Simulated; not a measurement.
## As_H (−1) in a 96-atom cell of MgH2 (P4_2/mnm)

How does the lattice of MgH2 (P4_2/mnm) respond to As_H at charge −1, and which states lie at the filling edge? The model is a cell of 96 host atoms with 1 H taken out and 1 As put in.

Calculated with an electronic-structure code; plane-wave PAW DFT, PBE; relaxation and single points of a defect supercell at fixed charge in a uniform background.

**1. Set-up**

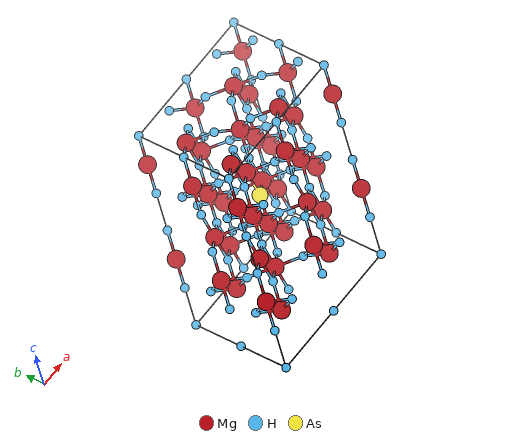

The starting structure, seen slightly off an axis (magnesium red, hydrogen blue, arsenic yellow). Bonds to atoms that aren't drawn are left out. Some periodic images of atoms are drawn too.

The cell holds 96 atoms: 32 Mg, 63 H and 1 As. Cell: a = 10.858 Å, b = 10.858 Å, c = 12.774 Å, α = 54.0°, β = 54.0°, γ = 72.1°. It derives from MgH2 (space group P4_2/mnm). Nearest the centre at fractional (0.500, 0.500, 0.652): As93 at 0.00 Å, Mg87 at 1.94 Å, Mg14 at 1.96 Å, Mg85 at 1.96 Å, H89 at 2.50 Å, H20 at 2.76 Å, H24 at 2.76 Å, H79 at 2.76 Å. The cell carries charge −1.

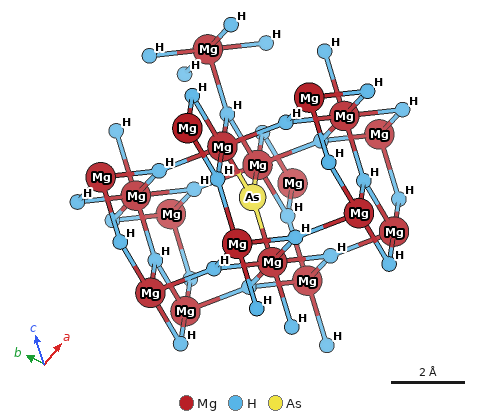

The atoms within 5 Å of the centre.

Screening for the image-charge correction: ε∞ = (3.95, 3.95, 4.00), ε0 = (11.34, 11.34, 8.61), computed on the host (DFPT, PBE).

The cell's shortest repeat is 10.9 Å.

The total moment is held at 1 μB.

**2. Relaxing the atoms, PBE**

Each atom starts 0.08 Å or so off its site in a random direction: a symmetric start keeps its symmetry, and would miss off-centre moves and Jahn–Teller distortions. Forces are taken at the zone centre alone. The cell holds 1 electron more than the neutral one, with a uniform background that keeps it neutral on the whole. The electron count is odd, so at least one spin is unpaired; this run locks the moment at 1 μB.

File qm1_M1.relax/input.yaml:

```yaml
crystal:
  lattice:
    - [0.0, 4.51624632, 3.01304723]
    - [4.51624632, 0.0, 3.01304723]
    - [4.51624632, 4.51624632, 0.0]
  atoms:
    - { symbol: Mg, position: [0.25, 0.25, 0.25] }
    - { symbol: Mg, position: [0.75, 0.75, 0.75] }
    - { symbol: Mg, position: [0.0, 0.0, 0.0] }
    - { symbol: Mg, position: [0.5, 0.5, 0.5] }
    - { symbol: H, position: [0.0, 0.0, 0.69565655] }
    - { symbol: H, position: [0.5, 0.5, 0.19565655] }
    - { symbol: H, position: [0.44565655, 0.05434345, 0.75] }
    - { symbol: H, position: [0.94565655, 0.55434345, 0.25] }
    - { symbol: H, position: [0.0, 0.0, 0.30434345] }
    - { symbol: H, position: [0.5, 0.5, 0.80434345] }
    - { symbol: H, position: [0.05434345, 0.44565655, 0.75] }
    - { symbol: H, position: [0.55434345, 0.94565655, 0.25] }
  supercell: [2, 2, 2]
  defects: [{ substitution: { at: 92, symbol: As } }]
total_charge: -1
basis:
  ecutwfc: 420
  xc_grid: 2
hamiltonian:
  xc: pbe
kpoints:
  mp_grid: { grid: [1, 1, 1] }
magnetization:
  spin_polarized: true
  initial_magnetization: 1
  spin_locking: { lock_magnetization: hard }
scf:
  occupations: { method: fixed }
  max_iter: 100
output:
  forces: true
  charged_corrections: { epsilon: [3.95, 3.95, 4.0], static_epsilon: [11.34, 11.34, 8.61] }
relax:
  f_tol: 0.02
  max_steps: 80
  random_displacement: { amplitude: 0.08, seed: 1443 }
checkpoint:
  write: "../qm1_M1.relax.run"
  compress: false
  write_wavefunctions: true
  write_every: 100000
```

The run is started by

```console
$ dft run input.yaml --threads 4 --pin off --max-ram 6594MiB --backend cpu --events-out ev --progress --plain --runs-dir out
```

Numbers of over 12 decimals in the logs are rounded to 6 here.

What it wrote:

```text
[... repeated set-up lines and file paths are left out, and long positions are rounded to six places ...]
Engine: dft, aarch64-unknown-linux-gnu
Pseudopotentials: kind: paw
Pseudopotential: Mg, paw, valence charge 10, recommended cutoff 420 eV (normal), Mg.paw
Pseudopotential: H, paw, valence charge 1, recommended cutoff 420 eV (normal), H.paw
Pseudopotential: As, paw, valence charge 15, recommended cutoff 420 eV (normal), As.paw
Functional definition: PBE
  parameter kappa = 0.804
  parameter beta = 0.066725
  exchange = pbe_x(kappa = kappa, mu = beta*pi^2/3)
  correlation = pbe_c(beta = beta)
Crystal: 96 atoms, lattice volume = 983.289 Å³
Basis set: ecut = 420 eV, 19225 PW (Γ), exchange–correlation on 150×150×180 points (8 copies of the dense FFT grid, shifted against one another)
Bands: 296, of which v1, the nominal top of the filled ones, is band 200 counted from 1 (199 counted from 0)
Symmetry: 1 space group operations
k-points: 1
Non-local potential: Mg, projectors of the file, l = 0: 3, l = 1: 2, l = 2: 1
Non-local potential: H, projectors of the file, l = 0: 2, l = 1: 1
Non-local potential: As, projectors of the file, l = 0: 2, l = 1: 2, l = 2: 3, l = 3: 1
PAW form: soft (Blöchl's): semilocal exchange-correlation on the pseudo side does not see the compensation charge
PAW one-centre angular grid: Mg, 110 points (default); XC on 64 Gauss nodes
PAW one-centre angular grid: H, 110 points (default); XC on 64 Gauss nodes
PAW one-centre angular grid: As, 590 points (default); XC on 64 Gauss nodes
Initial density: superposition of atomic densities (chi_scale 0.1, normalization cell, long waves kept (reshape's long-wave potential 0.15 eV rms))
Starting moments: Σ|m| = 1 μB on 96 of 96 sites
Initial wavefunctions: pseudopotential atomic-orbital guess
Functional: x = pbe(κ = 0.804, μ = 0.219515), c = pbe(β = 0.066725)
SCF iter   1: F=—  HF=-67441.157647 eV  |F-HF|=—  |Δ(HF+E_count)|=         —  Δρ=4.27e-2 (↑4.27e-2 ↓4.27e-2)  dr2=6.33e1  dr2_m=9.38e-2  M=1.000 μB ∫|m|=1.044 μB  β_m=0.30  ethr=3.10e-3  ⟨swp⟩=5.0  Hψ=1910  notcnv=0  defer=184
preconditioner: auto → Resta (q_TF=auto, 2.348 Å⁻¹)  ε∞=2.4  [insulator: Δε(μ)=0.378 eV  Ē_g=11.457 eV  n_scr=208 (ndim 8)  ℏωp=13.7 eV  f_vac=0.000  ε∞_Penn≈2.4]
spin=Collinear: Resta preconditioning applied to the charge; magnetization (m = ρ↑ − ρ↓) channel mixes plain (no charge-response kernel on spin).
SCF iter   2: F=—  HF=-67428.912344 eV  |F-HF|=—  |Δ(HF+E_count)|=    1.22e1  Δρ=2.87e-2 (↑2.87e-2 ↓2.87e-2)  dr2=2.99e1  dr2_m=5.13e-2  M=1.000 μB ∫|m|=1.044 μB  β_m=0.62  ethr=3.10e-3  ⟨swp⟩=3.0  Hψ=749  notcnv=0  defer=184
SCF iter   3: F=—  HF=-67418.545590 eV  |F-HF|=—  |Δ(HF+E_count)|=    1.04e1  Δρ=2.85e-3 (↑2.85e-3 ↓2.81e-3)  dr2=1.60e-1  dr2_m=8.89e-4  M=1.000 μB ∫|m|=1.090 μB  β_m=0.68  ethr=3.10e-3  ⟨swp⟩=3.0  Hψ=554  notcnv=0  defer=188
SCF iter   4: F=—  HF=-67418.628817 eV  |F-HF|=—  |Δ(HF+E_count)|=   8.32e-2  Δρ=1.07e-3 (↑1.07e-3 ↓1.04e-3)  dr2=2.41e-2  dr2_m=1.31e-4  M=1.000 μB ∫|m|=1.100 μB  β_m=0.74  ethr=4.01e-5  ⟨swp⟩=2.5  Hψ=756  notcnv=0  defer=189
SCF iter   5: F=—  HF=-67418.651039 eV  |F-HF|=—  |Δ(HF+E_count)|=   2.22e-2  Δρ=2.65e-4 (↑2.53e-4 ↓2.65e-4)  dr2=3.01e-3  dr2_m=2.05e-5  M=1.000 μB ∫|m|=1.107 μB  β_m=0.65  ethr=6.04e-6  ⟨swp⟩=3.0  Hψ=701  notcnv=0  defer=189
SCF iter   6: F=—  HF=-67418.651236 eV  |F-HF|=—  |Δ(HF+E_count)|=   1.97e-4  Δρ=8.45e-5 (↑8.18e-5 ↓8.45e-5)  dr2=2.17e-4  dr2_m=2.73e-6  M=1.000 μB ∫|m|=1.108 μB  β_m=0.82  ethr=7.55e-7  ⟨swp⟩=3.0  Hψ=698  notcnv=0  defer=189
SCF iter   7: F=—  HF=-67418.651485 eV  |F-HF|=—  |Δ(HF+E_count)|=   2.49e-4  Δρ=1.68e-5 (↑1.63e-5 ↓1.68e-5)  dr2=1.42e-5  dr2_m=2.06e-7  M=1.000 μB ∫|m|=1.108 μB  β_m=0.91  ethr=5.45e-8  ⟨swp⟩=2.0  Hψ=551  notcnv=0  defer=189
SCF iter   8: F=—  HF=-67418.651501 eV  |F-HF|=—  |Δ(HF+E_count)|=   1.60e-5  Δρ=8.63e-6 (↑3.58e-6 ↓8.63e-6)  dr2=1.60e-6  dr2_m=1.57e-7  M=1.000 μB ∫|m|=1.108 μB  β_m=0.91  ethr=2.51e-9  ⟨swp⟩=4.0  Hψ=1463  notcnv=0
SCF iter   9: F=-67418.651501 eV  HF=-67418.651501 eV  |F-HF|=2.51e-8  |Δ(HF+E_count)|=   3.33e-7  Δρ=2.02e-6 (↑1.23e-6 ↓2.02e-6)  dr2=6.40e-8  dr2_m=1.31e-8  M=1.000 μB ∫|m|=1.108 μB  ethr=4.01e-10  ⟨swp⟩=3.5  Hψ=1161  notcnv=0
SCF 1 converged in 9 iterations: F = -67418.651501 eV  dr2 = 6.40e-8
  greatest PAW one-centre occupation: 1.001 electrons in one spin orbital (limit 2), on the Mg atom at site 86 (counted from 0), in its partial waves of l = 1
relax step   1: F+E_penalty+E_count = -67418.65150127 eV  Δ(F+E_penalty+E_count) = +0.000e0 eV  max|allowed force component| = 1.085e1 eV/Å  Δτ_max = 0.0000 Å  (9 SCF iters, dr2 threshold 1.00e-5 eV, accepted)
[... the SCF cycles and remarks between the steps are left out from here to the last step ...]
relax step   2: F+E_penalty+E_count = -67423.42273638 eV  Δ(F+E_penalty+E_count) = -4.771e0 eV  max|allowed force component| = 4.972e0 eV/Å  Δτ_max = 0.1996 Å  (7 SCF iters, dr2 threshold 1.00e-4 eV, accepted)
relax step   3: F+E_penalty+E_count = -67425.86712702 eV  Δ(F+E_penalty+E_count) = -2.444e0 eV  max|allowed force component| = 1.555e0 eV/Å  Δτ_max = 0.1948 Å  (6 SCF iters, dr2 threshold 1.00e-4 eV, accepted)
relax step   4: F+E_penalty+E_count = -67427.26229174 eV  Δ(F+E_penalty+E_count) = -1.395e0 eV  max|allowed force component| = 5.388e-1 eV/Å  Δτ_max = 0.1980 Å  (6 SCF iters, dr2 threshold 1.00e-4 eV, accepted)
relax step   5: F+E_penalty+E_count = -67427.57505126 eV  Δ(F+E_penalty+E_count) = -3.128e-1 eV  max|allowed force component| = 1.456e-1 eV/Å  Δτ_max = 0.2000 Å  (7 SCF iters, dr2 threshold 2.84e-5 eV, accepted)
relax step   6: F+E_penalty+E_count = -67427.57869685 eV  Δ(F+E_penalty+E_count) = -3.646e-3 eV  max|allowed force component| = 1.963e-1 eV/Å  Δτ_max = 0.1835 Å  (7 SCF iters, dr2 threshold 1.55e-6 eV, accepted)
relax step   7: F+E_penalty+E_count = -67427.62635428 eV  Δ(F+E_penalty+E_count) = -4.766e-2 eV  max|allowed force component| = 5.018e-2 eV/Å  Δτ_max = 0.0751 Å  (7 SCF iters, dr2 threshold 2.81e-6 eV, accepted)
relax step   8: F+E_penalty+E_count = -67427.63654199 eV  Δ(F+E_penalty+E_count) = -1.019e-2 eV  max|allowed force component| = 6.476e-2 eV/Å  Δτ_max = 0.0350 Å  (6 SCF iters, accepted)
relax step   9: F+E_penalty+E_count = -67427.66311291 eV  Δ(F+E_penalty+E_count) = -2.657e-2 eV  max|allowed force component| = 8.091e-2 eV/Å  Δτ_max = 0.2000 Å  (8 SCF iters, accepted)
relax step  10: F+E_penalty+E_count = -67427.70338739 eV  Δ(F+E_penalty+E_count) = -4.027e-2 eV  max|allowed force component| = 1.324e-1 eV/Å  Δτ_max = 0.1988 Å  (7 SCF iters, dr2 threshold 6.55e-6 eV, accepted)
relax step  11: F+E_penalty+E_count = -67427.74380898 eV  Δ(F+E_penalty+E_count) = -4.042e-2 eV  max|allowed force component| = 2.125e-1 eV/Å  Δτ_max = 0.1982 Å  (6 SCF iters, dr2 threshold 1.75e-5 eV, accepted)
relax step  12: F+E_penalty+E_count = -67427.77590114 eV  Δ(F+E_penalty+E_count) = -3.209e-2 eV  max|allowed force component| = 1.299e-1 eV/Å  Δτ_max = 0.1950 Å  (5 SCF iters, dr2 threshold 4.52e-5 eV, accepted)
relax step  13: F+E_penalty+E_count = -67427.78527620 eV  Δ(F+E_penalty+E_count) = -9.375e-3 eV  max|allowed force component| = 9.918e-2 eV/Å  Δτ_max = 0.0900 Å  (6 SCF iters, dr2 threshold 6.31e-6 eV, accepted)
relax step  14: F+E_penalty+E_count = -67427.79015908 eV  Δ(F+E_penalty+E_count) = -4.883e-3 eV  max|allowed force component| = 4.881e-2 eV/Å  Δτ_max = 0.0461 Å  (5 SCF iters, dr2 threshold 3.68e-6 eV, accepted)
relax step  15: F+E_penalty+E_count = -67427.79302809 eV  Δ(F+E_penalty+E_count) = -2.869e-3 eV  max|allowed force component| = 2.045e-2 eV/Å  Δτ_max = 0.0268 Å  (6 SCF iters, dr2 threshold 5.77e-7 eV, accepted)
SCF iter   1: F=—  HF=-67427.793917 eV  |F-HF|=—  |Δ(HF+E_count)|=         —  Δρ=3.06e-4 (↑3.06e-4 ↓2.96e-4)  dr2=2.83e-3  dr2_m=1.69e-5  M=1.000 μB ∫|m|=1.099 μB  β_m=0.30  ethr=6.93e-6  ⟨swp⟩=5.0  Hψ=873  notcnv=0  defer=189
SCF iter   2: F=—  HF=-67427.793584 eV  |F-HF|=—  |Δ(HF+E_count)|=   3.32e-4  Δρ=2.18e-4 (↑2.18e-4 ↓2.12e-4)  dr2=1.39e-3  dr2_m=9.64e-6  M=1.000 μB ∫|m|=1.099 μB  β_m=0.65  ethr=7.09e-7  ⟨swp⟩=1.0  Hψ=608  notcnv=0  defer=189
SCF iter   3: F=—  HF=-67427.793321 eV  |F-HF|=—  |Δ(HF+E_count)|=   2.63e-4  Δρ=1.63e-5 (↑1.61e-5 ↓1.63e-5)  dr2=1.17e-5  dr2_m=1.67e-7  M=1.000 μB ∫|m|=1.099 μB  β_m=0.73  ethr=3.49e-7  ⟨swp⟩=2.0  Hψ=711  notcnv=0  defer=188
SCF iter   4: F=—  HF=-67427.793640 eV  |F-HF|=—  |Δ(HF+E_count)|=   3.18e-4  Δρ=5.71e-6 (↑5.43e-6 ↓5.71e-6)  dr2=1.38e-6  dr2_m=2.36e-8  M=1.000 μB ∫|m|=1.099 μB  β_m=0.69  ethr=2.93e-9  ⟨swp⟩=2.0  Hψ=736  notcnv=0  defer=185
SCF iter   5: F=—  HF=-67427.793639 eV  |F-HF|=—  |Δ(HF+E_count)|=   1.71e-7  Δρ=2.27e-6 (↑2.27e-6 ↓2.23e-6)  dr2=1.51e-7  dr2_m=2.75e-9  M=1.000 μB ∫|m|=1.099 μB  β_m=0.75  ethr=3.47e-10  ⟨swp⟩=3.0  Hψ=554  notcnv=0  defer=185
SCF iter   6: F=-67427.793640 eV  HF=-67427.793640 eV  |F-HF|=9.58e-9  |Δ(HF+E_count)|=   1.07e-7  Δρ=5.84e-7 (↑5.84e-7 ↓5.59e-7)  dr2=9.28e-9  dr2_m=1.87e-10  M=1.000 μB ∫|m|=1.099 μB  ethr=2.51e-11  ⟨swp⟩=4.0  Hψ=1396  notcnv=0
SCF 16 converged in 6 iterations: F = -67427.793640 eV  dr2 = 9.28e-9
relax step  16: F+E_penalty+E_count = -67427.79363956 eV  Δ(F+E_penalty+E_count) = -6.115e-4 eV  max|allowed force component| = 7.491e-3 eV/Å  Δτ_max = 0.0150 Å  (6 SCF iters, accepted)
NSCF: frozen V_eff on 1 k-points
the band table was solved once a step of the walk had ended and its energy, with any forces and stress, was formed, with the checks that follow a solve (2648 applications of the Hamiltonian). They found nothing against the state; [...]
SCF converged after 6 iterations
Stability checked in part: among states of this total moment the steps that led to this state did not find it unstable. No probe was made; neither looks for a lower state of another moment (fixed_total_moment; see scf.lower_state_search)
Magnetization: 1.0000 μB (200.0000 up, 199.0000 down)
Absolute magnetization: 1.0956 μB (∫|ρ↑−ρ↓|, with the PAW one-centre terms)
Spin contamination: 0.0032 ħ² per cell (⟨S²⟩ above its minimum at these occupations)
Per-site moments (μB) at R_I (Å): [(0.000127901, 0.790015), (3.254144839117751e-5, 0.786237), (0.000102253, 0.802609), [... 93 left out ...]
Free energy (F): -67427.793640 eV
Harris-Foulkes:  -67427.793640 eV  (|F-HF|=9.58e-9)
Internal energy: -67427.793640 eV  (E = F + TS)
E sigma→0 (E₀):  -67427.793640 eV
Fermi energy:    3.981870 (↑ 3.981870, ↓ 3.570855) eV
--- Per-component energies (eV) ---
  E_band       = -12239.776486
  E_kinetic    = 3430.503474
  E_local      = -57510.702776  (includes V_loc(G=0)·N_el)
  E_nonlocal   = 2464.974918
  E_hartree    = 21057.401804
  E_xc         = -1601.800127
  E_vxc        = -2044.813584  (∫ρ·V_xc dr)
  E_paw        = -11219.400990  (= ΣΔE_a)
  E_vpaw       = -694.462396  (= ΣTr[D̂ρ^β])
  E_aug_tail   = -0.079764  (compensation charges beyond the density's cutoff)
  E_ewald      = -24048.690178
  E_smearing   = -0.000000  (= −TS)
  E_closure    = -0.000000  (closes the sum)
  E_deformation_potential = -10.260627  (in the stress; not in F)
  Σ components = -67427.793640   (vs F -67427.793640, Δ=0.00e0)
--- Forces (eV/Å), atoms counted from 1 ---
  atom   1  Mg    -0.00030994    -0.00052693     0.00261878
  atom   2  Mg     0.00128308     0.00474202     0.00171666
  [... 11 atoms left out ...]
  atom  14  Mg    -0.00347370    -0.00069967    -0.00081745
  [... 5 atoms left out ...]
  atom  20  H     -0.00040916    -0.00440245    -0.00400058
  [... 3 atoms left out ...]
  atom  24  H     -0.00060191    -0.00022991     0.00083714
  [... 47 atoms left out ...]
  atom  72  H     -0.00105980     0.00717796     0.00250675
  [... 6 atoms left out ...]
  atom  79  H      0.00080802    -0.00132117    -0.00033311
  [... 3 atoms left out ...]
  atom  83  H     -0.00057322    -0.00146450    -0.00020637
  [... 1 atom left out ...]
  atom  85  Mg    -0.00585111     0.00105991     0.00067236
  [... 1 atom left out ...]
  atom  87  Mg     0.00267569     0.00082025    -0.00277031
  [... 1 atom left out ...]
  atom  89  H      0.00304020     0.00053311    -0.00056977
  [... 3 atoms left out ...]
  atom  93  As     0.00266916     0.00094756     0.00030104
  [... 3 atoms left out ...]
  max |Σ_I F_I| component: 2.65e-5 eV/Å
--- Charged-cell corrections in eV (Makov–Payne, q = -1.000 e, ε = [11.340, 11.340, 8.610]) ---
  F (periodic)     = -67427.793640  (uncorrected; the corrections below are reported, never added to it)
  E_corr1          = +0.202141  (monopole, q²α_M/2ε̄L, of the cell on which ε is isotropic)
  F Makov-Payne    = -67427.591499  (F + E_corr1; no measured alignment; for a localised charge, not one spread in a band: unchecked)
  no potential alignment in this run, which stands beside a crystal: run the host's input off dft write-host-input, and read the two finished runs by dft place-levels (neither reads a slab, a wire or a sheet, whose cell leaves a vacuum)
--- Band table (eV) ---
  k-point 0 ↑: bands = ["-71.6261", "-71.6247", "-71.6114", "-71.6102", [... 288 left out ...] "12.8691", "12.9285", "12.9962", "13.0068"]
  k-point 0 ↓: bands = ["-71.6261", "-71.6247", "-71.6112", "-71.6101", [... 288 left out ...] "12.9180", "12.9348", "13.0125", "13.0170"]
--- Relaxed structure (16 steps of the walk, 16 accepted, 0 SCFs on fresh bases) ---
  F+E_penalty+E_count = -67427.79363956 eV   max|allowed force component| = 7.491e-3 eV/Å
  atoms:
    - { symbol: Mg, position: [0.121292, 0.122250, 0.127419] }
    - { symbol: Mg, position: [0.369384, 0.368259, 0.375318] }
    [... 11 atoms left out ...]
    - { symbol: Mg, position: [0.377253, 0.355000, 0.896099] }
    [... 5 atoms left out ...]
    - { symbol: H, position: [0.448407, 0.260917, 0.588527] }
    [... 3 atoms left out ...]
    - { symbol: H, position: [0.282035, 0.472463, 0.625540] }
    [... 47 atoms left out ...]
    - { symbol: H, position: [0.802170, 0.487262, 0.662785] }
    [... 6 atoms left out ...]
    - { symbol: H, position: [0.737938, 0.550653, 0.298632] }
    [... 3 atoms left out ...]
    - { symbol: H, position: [0.526368, 0.716747, 0.381305] }
    [... 1 atom left out ...]
    - { symbol: Mg, position: [0.643729, 0.621698, 0.629559] }
    [... 1 atom left out ...]
    - { symbol: Mg, position: [0.496254, 0.502588, 0.467546] }
    [... 1 atom left out ...]
    - { symbol: H, position: [0.498289, 0.500522, 0.853796] }
    [... 3 atoms left out ...]
    - { symbol: As, position: [0.598968, 0.400009, 0.630321] }
    [... 3 atoms left out ...]
```

The job ended after 2.4 min (4 threads of Arm Neoverse V2, shared host; peak memory 2 GiB).

Step by step:

```tsv
step	energy less that of the first step (eV)	largest force component (eV/Å)
1	0.0000	10.8493
2	-4.7712	4.9721
3	-7.2156	1.5546
4	-8.6108	0.5388
5	-8.9236	0.1456
6	-8.9272	0.1963
7	-8.9749	0.0502
8	-8.9850	0.0648
9	-9.0116	0.0809
10	-9.0519	0.1324
11	-9.0923	0.2125
12	-9.1244	0.1299
13	-9.1338	0.0992
14	-9.1387	0.0488
15	-9.1415	0.0204
16	-9.1421	0.0075
```

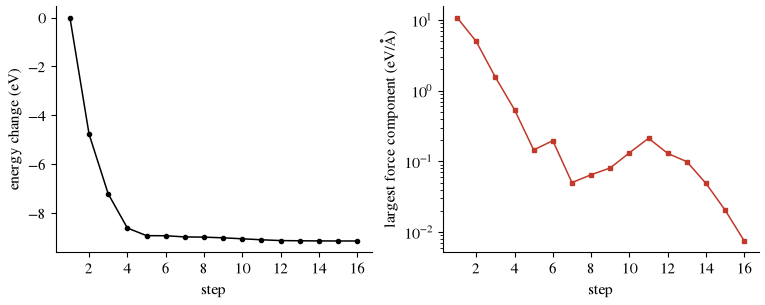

Energy and largest force along the relaxation.

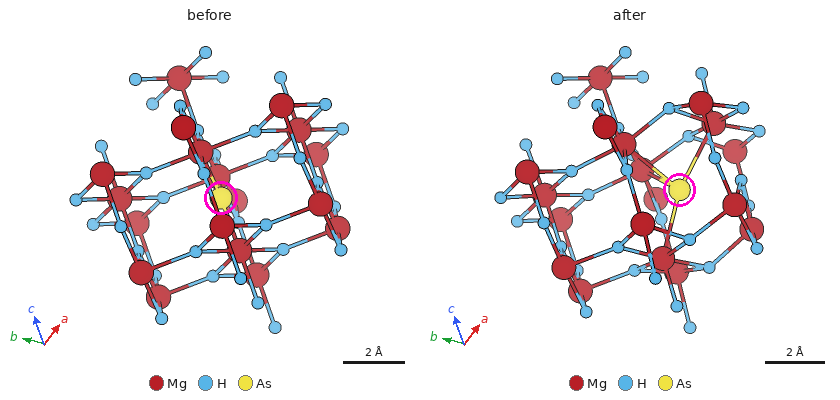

Before and after: the atoms that start within 5 Å of the centre. As93, which moves most, is ringed if it is among them.

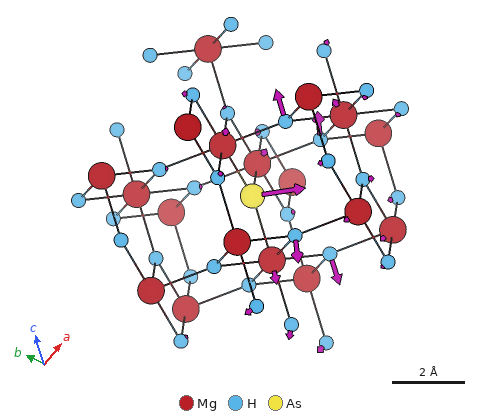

Displacements in the relaxation from the typed sites near the centre, scaled, the mean shift taken out; the longest in the cell stands for 1.30 Å.

The atoms that moved most (Å, from the sites as typed, ahead of the random displacement, the mean shift of all atoms taken out):

```tsv
atom	dx	dy	dz	length
As93	-1.094	0.703	0.001	1.300
H71	0.478	0.574	-0.246	0.787
H72	0.478	0.573	0.245	0.785
H79	-0.471	-0.547	0.240	0.761
H20	-0.470	-0.544	-0.238	0.757
Mg87	-0.263	-0.321	0.000	0.415
H77	-0.087	-0.265	0.000	0.279
Mg64	0.232	0.128	0.000	0.265
```

The largest force component ends at 0.0075 eV/Å, within the tolerance of 0.02 eV/Å. The energy fell by 9.14 eV, counted from the randomly displaced start.

Neighbours of As93 at the end:

```tsv
atom	distance (Å)
H66	2.141
Mg87	2.459
Mg64	2.568
Mg85	2.592
Mg14	2.592
Mg50	2.893
Mg61	2.895
H20	2.955
H79	2.958
H72	2.960
H71	2.963
```

(Part 1 of 2 ends here.)

[Logs are printed without paths, hosts, clocks, repeated set-up lines and the standing remarks that a program may print on its own settings, such as how far it seeks lower states.]

[Hosts, paths, dates, database ids (printed as entryN), source tags and the programs' standing remarks are cut or masked in the printed files.]

[A defect's name tells the site on which it was built; relaxed atoms can leave that site.]

[For some hosts the program warned that the k-mesh of the response run may be too coarse for force constants and the static dielectric constant; such warnings are not shown here.]
